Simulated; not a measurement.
# ZnCdSe₂: how pressure changes the gap

ZnCdSe₂, trigonal, space group P3m1 (No. 156); a = 4.124 Å and c = 6.831 Å. The cell was relaxed at a row of set volumes; bands by the unnamed code with PBEsol.

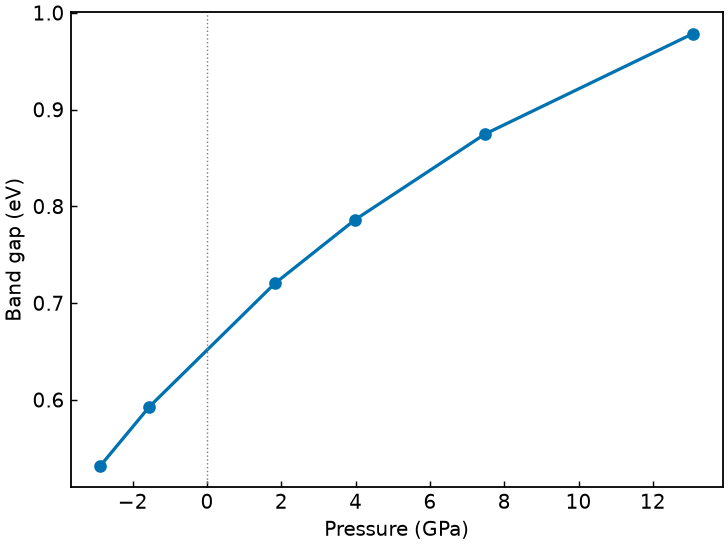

Near zero pressure the gap widens by about 38 meV/GPa. At 13.1 GPa it has come to 0.98 eV. The curve flattens towards high pressure. Negative pressure stands for a crystal that is stretched. The gap itself is probably too small, as PBEsol gaps mostly are. Spin–orbit coupling is left out. The run says nothing on whether this crystal structure is the stable one.

Unless a measurement is named, the values are calculated.

Wall times in the study that this comes from, which may hold more runs than are used here (unnamed code, PBEsol, ZnCdSe2, 4 atoms, cutoff 420 eV), all on 4 threads of Arm Neoverse V2, shared host:

| run | k-mesh | dense mesh | runs | wall time |
| --- | --- | --- | --- | --- |
| SCF | 6×6×4 | – | 1 | 2 s |
| cell relaxation | 12×12×6 | – | 8 | 29 to 58 s each |
| SCF, dense-mesh levels and bands, from a saved state | 12×12×6 | 12×12×6 | 6 | 13 to 16 s each |
| SCF and states at listed k-points, from a saved state | 12×12×6 | – | 6 | 11 to 13 s each |
